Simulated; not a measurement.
## Geometry relaxation, with input and output: SiNH$_{5}$

The run: geometry relaxation of SiNH$_{5}$. Method and program: RKS PBE0-D4/def2-TZVP.

Figures and captions count atoms from 1; the log counts them from 0 in places.

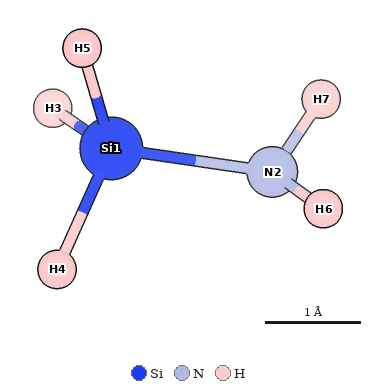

Fig. 1: The structure as given in the input (ball-and-stick view, seen at a tilt; atoms are numbered from 1 in the order of the input). Bond lengths as drawn: H–N 1.01 Å, H–Si 1.48 to 1.50 Å and N–Si 1.74 Å.

### Input file
```yaml
crystal:
  periodic: [false, false, false]
  atoms:
    - {symbol: Si, position_ang: [-0.210159, 0.731354, 1.390549]}
    - {symbol: N, position_ang: [0.117664, -0.923371, 0.984028]}
    - {symbol: H, position_ang: [0.908095, 1.558624, 0.878183]}
    - {symbol: H, position_ang: [-1.504089, 1.104703, 0.771638]}
    - {symbol: H, position_ang: [-0.322824, 0.991909, 2.859037]}
    - {symbol: H, position_ang: [-0.608743, -1.595644, 1.183338]}
    - {symbol: H, position_ang: [1.006998, -1.300165, 1.278113]}
basis:
  gaussian: {orbitals: def2-TZVP}
hamiltonian: {xc: pbe0, dispersion: d4}
relax: {f_tol: 0.005, max_steps: 200}
```

Hardware: 4 threads of Arm Neoverse V1, 23 GiB of memory available, shared host.

Launch command:
```bash
dft run in.yaml --threads 4 --pin off --events-out ev --progress --plain --max-ram 9574MiB
```

### What the program printed
```
Functional definition: PBE0
  name "PBE0"
  cite "Adamo & Barone, J. Chem. Phys. 110, 6158 (1999) doi:10.1063/1.478522"
  cite "Perdew, Burke & Ernzerhof, Phys. Rev. Lett. 77, 3865 (1996) doi:10.1103/PhysRevLett.77.3865"
  parent pbe
  parameter a = 0.25
  parameter kappa = 0.804
  parameter beta = 0.06672455060314922
  exchange = (1 - a)*pbe_x(kappa = kappa, mu = beta*pi^2/3) + a*exact_x
  correlation = pbe_c(beta = beta)
643 factors; their error is unknown
mean field evaluation 1: about -9439.5452 eV, gradient 5.6e1 eV
mean field evaluation 2: about -9431.9089 eV, gradient 7.7e1 eV
mean field evaluation 4: about -9445.2085 eV, gradient 1.1e0 eV
mean field evaluation 8: about -9445.2468 eV, gradient 2.2e-2 eV
mean field -9445.24681054 eV, -347.1064180692 hartree, gradient 4.2e-5 eV, S^2 0.000000; 0 other end points of the search recorded, 0 dependent functions left out
the calculation of the forces begins
reference -9445.24683756 eV, -347.1064190622 hartree; 13, 13 occupied and 85, 85 virtual orbitals, 643 factors
relax step   1: F+E_penalty+E_count = -9445.31613053 eV  Δ(F+E_penalty+E_count) = +0.000e0 eV  max|allowed force component| = 3.553e-1 eV/Å  Δτ_max = 0.0000 Å  (23 SCF iters, accepted)
these checks for a lower state are left out or cut short: starts, cluster_reference, orbital_swaps, neighbouring_geometries, increment
643 factors; their error is unknown
mean field evaluation 16: about -9445.2166 eV, gradient 2.9e-3 eV
mean field -9445.25137444 eV, -347.1065857892 hartree, gradient 9.2e-6 eV, S^2 0.000000; 0 other end points of the search recorded, 0 dependent functions left out
the calculation of the forces begins
reference -9445.25140141 eV, -347.1065867806 hartree; 13, 13 occupied and 85, 85 virtual orbitals, 643 factors
relax step   2: F+E_penalty+E_count = -9445.32068276 eV  Δ(F+E_penalty+E_count) = -4.552e-3 eV  max|allowed force component| = 1.434e-1 eV/Å  Δτ_max = 0.0237 Å  (28 SCF iters, accepted)
these checks for a lower state are left out or cut short: starts, cluster_reference, orbital_swaps, neighbouring_geometries, increment
643 factors; their error is unknown
mean field -9445.25297962 eV, -347.1066447787 hartree, gradient 9.1e-6 eV, S^2 0.000000; 0 other end points of the search recorded, 0 dependent functions left out
the calculation of the forces begins
reference -9445.25300658 eV, -347.1066457695 hartree; 13, 13 occupied and 85, 85 virtual orbitals, 643 factors
relax step   3: F+E_penalty+E_count = -9445.32231686 eV  Δ(F+E_penalty+E_count) = -1.634e-3 eV  max|allowed force component| = 1.141e-1 eV/Å  Δτ_max = 0.0082 Å  (28 SCF iters, accepted)
these checks for a lower state are left out or cut short: starts, cluster_reference, orbital_swaps, neighbouring_geometries, increment
643 factors; their error is unknown
mean field evaluation 32: about -9445.2543 eV, gradient 5.5e-5 eV
mean field -9445.25430964 eV, -347.1066936561 hartree, gradient 8.7e-6 eV, S^2 0.000000; 0 other end points of the search recorded, 0 dependent functions left out
the calculation of the forces begins
reference -9445.25433667 eV, -347.1066946494 hartree; 13, 13 occupied and 85, 85 virtual orbitals, 643 factors
relax step   4: F+E_penalty+E_count = -9445.32362998 eV  Δ(F+E_penalty+E_count) = -1.313e-3 eV  max|allowed force component| = 1.450e-1 eV/Å  Δτ_max = 0.0429 Å  (27 SCF iters, accepted)
these checks for a lower state are left out or cut short: starts, cluster_reference, orbital_swaps, neighbouring_geometries, increment
643 factors; their error is unknown
mean field -9445.25510139 eV, -347.1067227523 hartree, gradient 8.9e-6 eV, S^2 0.000000; 0 other end points of the search recorded, 0 dependent functions left out
the calculation of the forces begins
reference -9445.25512837 eV, -347.1067237436 hartree; 13, 13 occupied and 85, 85 virtual orbitals, 643 factors
relax step   5: F+E_penalty+E_count = -9445.32447286 eV  Δ(F+E_penalty+E_count) = -8.429e-4 eV  max|allowed force component| = 5.637e-2 eV/Å  Δτ_max = 0.0123 Å  (28 SCF iters, accepted)
these checks for a lower state are left out or cut short: starts, cluster_reference, orbital_swaps, neighbouring_geometries, increment
643 factors; their error is unknown
mean field -9445.25517584 eV, -347.1067254881 hartree, gradient 1.4e-5 eV, S^2 0.000000; 0 other end points of the search recorded, 0 dependent functions left out
the calculation of the forces begins
reference -9445.25520282 eV, -347.1067264797 hartree; 13, 13 occupied and 85, 85 virtual orbitals, 643 factors
relax step   6: F+E_penalty+E_count = -9445.32454660 eV  Δ(F+E_penalty+E_count) = -7.374e-5 eV  max|allowed force component| = 9.139e-3 eV/Å  Δτ_max = 0.0019 Å  (21 SCF iters, accepted)
these checks for a lower state are left out or cut short: starts, cluster_reference, orbital_swaps, neighbouring_geometries, increment
643 factors; their error is unknown
mean field -9445.25517793 eV, -347.1067255650 hartree, gradient 1.2e-5 eV, S^2 0.000000; 0 other end points of the search recorded, 0 dependent functions left out
the calculation of the forces begins
reference -9445.25520491 eV, -347.1067265565 hartree; 13, 13 occupied and 85, 85 virtual orbitals, 643 factors
relax step   7: F+E_penalty+E_count = -9445.32454841 eV  Δ(F+E_penalty+E_count) = -1.803e-6 eV  max|allowed force component| = 1.184e-3 eV/Å  Δτ_max = 0.0005 Å  (19 SCF iters, accepted)
643 factors; their error is unknown
mean field evaluation 64: about -9445.2552 eV, gradient 2.3e-2 eV
```

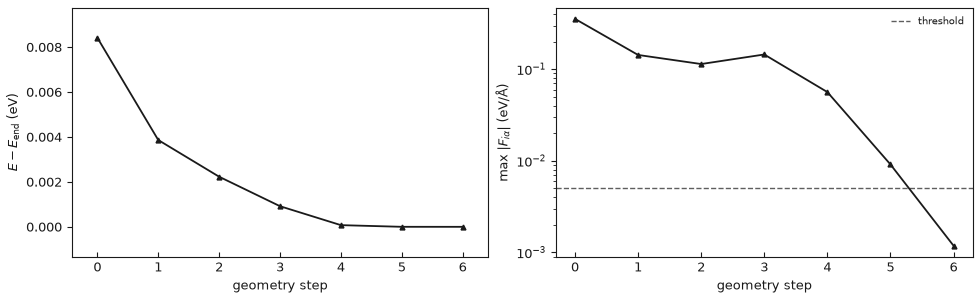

Fig. 2: Progress of the relaxation, step by step (the first geometry is step 0 here and step 1 in the log).

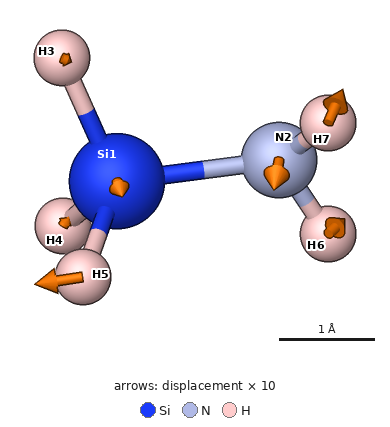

Fig. 3: The starting structure with the displacements as orange arrows, magnified 10 times (ball-and-stick view, seen at an oblique angle). The two geometries are laid on each other by the best rigid fit. Over 6 geometry steps the energy falls by 0.008 eV. Largest force component: 0.36 eV/Å at the start, 0.0012 eV/Å at the end. The atom that moves furthest after the best rigid fit is H5 (0.053 Å). By element the largest moves are H 0.053 Å, N 0.045 Å, Si 0.025 Å. Among the contacts that change: Si1–N2 1.735 → 1.720 Å. Among the angles that change: Si1–N2–H6 116.9° → 119.6°. (Atoms are counted from 1 in the order of the input.)

```
mean field -9445.25517793 eV, -347.1067255650 hartree, gradient 1.2e-5 eV, S^2 0.000000; 1 other end points of the search recorded, 0 dependent functions left out
the calculation of the forces begins
reference -9445.25520491 eV, -347.1067265565 hartree; 13, 13 occupied and 85, 85 virtual orbitals, 643 factors
Total energy: -9445.32457539 eV, -347.1092758745 hartree
Atom 0 at    -0.210398     0.723814     1.414702 Å, force    -0.000072     0.000325     0.000673 eV/Å
Atom 1 at     0.113004    -0.920978     1.028807 Å, force     0.000485    -0.000420     0.000473 eV/Å
Atom 2 at     0.904166     1.546772     0.878043 Å, force     0.000160    -0.000408    -0.000309 eV/Å
Atom 3 at    -1.493630     1.100394     0.767416 Å, force     0.000060    -0.000174    -0.000365 eV/Å
Atom 4 at    -0.336472     1.041678     2.869164 Å, force    -0.000030    -0.000392    -0.000035 eV/Å
Atom 5 at    -0.608547    -1.612656     1.153896 Å, force     0.000581     0.000366     0.000023 eV/Å
Atom 6 at     1.018820    -1.311613     1.232857 Å, force    -0.001184     0.000702    -0.000459 eV/Å
Dipole moment:     0.043376    -0.261865     0.105716 e Å
```

### Trajectory as extended XYZ (Å, eV, eV/Å), 7 frames, from step=1 to step=7
```
7
Properties=species:S:1:pos:R:3:forces:R:3 step=1 energy=-9445.31613
Si   -0.2102    0.7314    1.3905    0.0677  -0.3553   0.1470
N     0.1177   -0.9234    0.9840   -0.0459   0.1950   0.0949
H     0.9081    1.5586    0.8782   -0.0003   0.0437  -0.0568
H    -1.5041    1.1047    0.7716   -0.0133   0.0407  -0.0595
H    -0.3228    0.9919    2.8590   -0.0131   0.0683  -0.0307
H    -0.6087   -1.5956    1.1833   -0.0012   0.0025  -0.0464
H     1.0070   -1.3002    1.2781    0.0061   0.0051  -0.0486
7
Properties=species:S:1:pos:R:3:forces:R:3 step=2 energy=-9445.32068
Si   -0.2091    0.7234    1.4070    0.0282  -0.1404  -0.0513
N     0.1172   -0.9249    0.9891   -0.0302   0.1339   0.1434
H     0.8972    1.5567    0.8730    0.0221   0.0060   0.0073
H    -1.4921    1.1069    0.7666   -0.0238  -0.0010   0.0040
H    -0.3280    1.0128    2.8690    0.0003   0.0027  -0.0203
H    -0.6087   -1.6017    1.1742    0.0156   0.0014  -0.0393
H     1.0104   -1.3056    1.2660   -0.0122  -0.0026  -0.0438
7
Properties=species:S:1:pos:R:3:forces:R:3 step=3 energy=-9445.32232
Si   -0.2090    0.7214    1.4096    0.0053  -0.0221  -0.0622
N     0.1162   -0.9233    0.9968   -0.0097   0.0391   0.1141
H     0.8990    1.5541    0.8746    0.0074  -0.0059   0.0109
H    -1.4926    1.1045    0.7672   -0.0050  -0.0067   0.0102
H    -0.3300    1.0207    2.8684    0.0009  -0.0062  -0.0007
H    -0.6094   -1.6034    1.1695    0.0271   0.0047  -0.0334
H     1.0127   -1.3064    1.2588   -0.0260  -0.0029  -0.0388
7
Properties=species:S:1:pos:R:3:forces:R:3 step=4 energy=-9445.32363
Si   -0.2110    0.7276    1.4165    0.0273  -0.1450  -0.0019
N     0.1132   -0.9234    1.0395   -0.0167   0.0854  -0.0020
H     0.9031    1.5500    0.8789    0.0048  -0.0077  -0.0088
H    -1.4943    1.1027    0.7690   -0.0008  -0.0085  -0.0091
H    -0.3377    1.0521    2.8691    0.0004  -0.0046   0.0030
H    -0.6057   -1.6207    1.1451   -0.0275   0.0365   0.0086
H     1.0194   -1.3209    1.2266    0.0126   0.0439   0.0102
7
Properties=species:S:1:pos:R:3:forces:R:3 step=5 energy=-9445.32447
Si   -0.2104    0.7236    1.4151    0.0031  -0.0156  -0.0039
N     0.1131   -0.9219    1.0309   -0.0098   0.0564  -0.0086
H     0.9040    1.5459    0.8782    0.0054   0.0034  -0.0030
H    -1.4933    1.0996    0.7676   -0.0059   0.0015  -0.0035
H    -0.3365    1.0425    2.8688   -0.0007   0.0011   0.0075
H    -0.6101   -1.6119    1.1525    0.0075  -0.0229   0.0061
H     1.0201   -1.3104    1.2318    0.0003  -0.0238   0.0053
7
Properties=species:S:1:pos:R:3:forces:R:3 step=6 energy=-9445.32455
Si   -0.2104    0.7240    1.4149    0.0014  -0.0069  -0.0004
N     0.1130   -0.9209    1.0292   -0.0032   0.0091  -0.0017
H     0.9042    1.5466    0.8778    0.0000   0.0011   0.0004
H    -1.4937    1.1000    0.7673   -0.0005   0.0012   0.0002
H    -0.3364    1.0416    2.8694   -0.0003   0.0012  -0.0008
H    -0.6087   -1.6125    1.1534   -0.0009  -0.0029   0.0011
H     1.0188   -1.3115    1.2328    0.0033  -0.0028   0.0012
7
Properties=species:S:1:pos:R:3:forces:R:3 step=7 energy=-9445.32455
Si   -0.2104    0.7238    1.4147   -0.0001   0.0003   0.0007
N     0.1130   -0.9210    1.0288    0.0005  -0.0004   0.0005
H     0.9042    1.5468    0.8780    0.0002  -0.0004  -0.0003
H    -1.4936    1.1004    0.7674    0.0001  -0.0002  -0.0004
H    -0.3365    1.0417    2.8692    0.0000  -0.0004   0.0000
H    -0.6085   -1.6127    1.1539    0.0006   0.0004   0.0000
H     1.0188   -1.3116    1.2329   -0.0012   0.0007  -0.0005
```

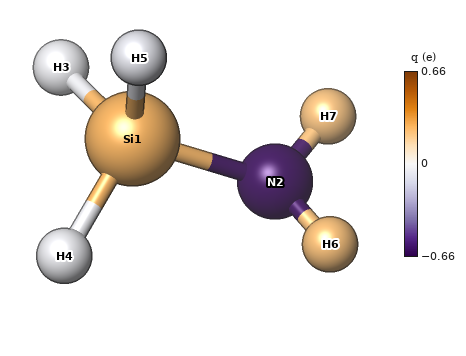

Fig. 4: Mulliken charges, as the colour of each atom (ball-and-stick view, seen at a tilt; atoms are numbered from 1 in the order of the input; Mulliken charges depend strongly on the basis). By element: Si +0.28, N −0.63 and H −0.05 to +0.24 e.

### Key numbers

| quantity | value |
| --- | --- |
| outcome | converged |
| total energy | −9445.3246 eV |
| mean-field energy | −9445.2552 eV |
| dispersion energy | −0.0694 eV |
| SCF solution under orbital rotations | stable |
| largest force (length of the vector) at the end | 0.001 eV/Å |
| dipole moment | 1.37 D |
| wall time | 4.2 s (CPU time 15 s) |
| peak memory | 0.54 GiB |
